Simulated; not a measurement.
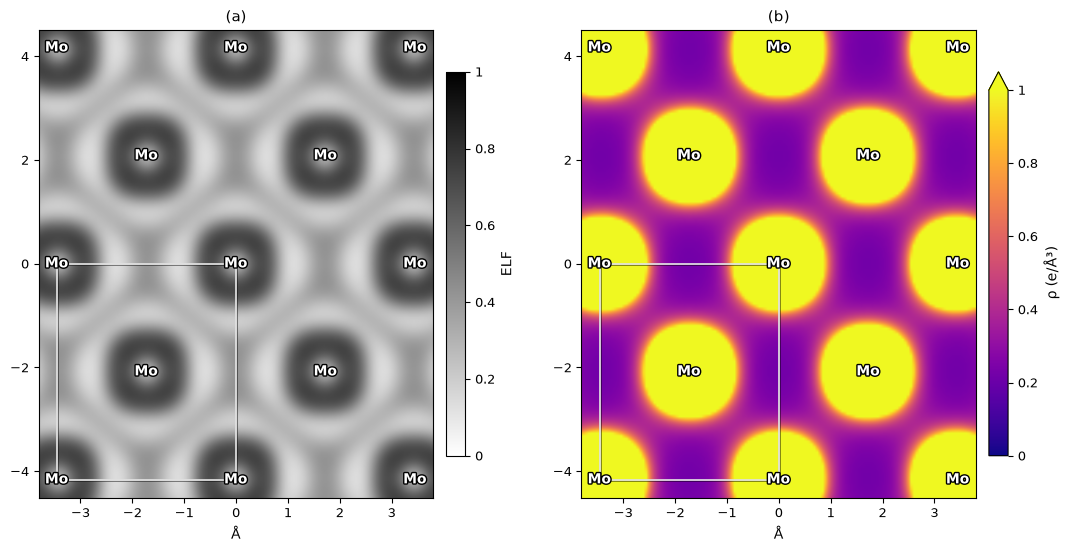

The picture shows: Mo. (a) ELF; (b) valence pseudo-density on the (110) plane of the conventional cell.

Space group Immm; changed on purpose from its base cell (strain +e along x and -e along y -0.0500, strain +e along z and -e/2 along x and y +0.1100); computed pressure about 7 GPa in this cell; computed without spin polarisation; PAW files of the earlier set (soft_1).

The calculation used DFT LDA, scalar-relativistic, plane waves, PAW.

Interpret the plot.

The section cuts through Mo sites.
Mo–Mo (2.70 Å): ρ is about 0.39 e/Å³ halfway; the ELF is about 0.30 at the midpoint; no shared electron pair shows on this line.
Between the atoms the lowest density in this plane is 0.22 e/Å³.
The features right at Mo lie inside the PAW spheres, where the map follows smoothed inner orbitals and isn't to be read closely.

Does the calculation make it a metal, or give it a gap?

It is gapless in this calculation (a metal or semimetal).

The LDA single point behind this took 25 s on one thread of Arm Neoverse N1, with a peak memory of 0.44 GiB. Launch command: `dft run input.yaml --threads 1 --pin off --max-ram 2048MiB --backend cpu --events-out ev --progress --plain --runs-dir out`. The host was shared with other jobs. The program was a development build.
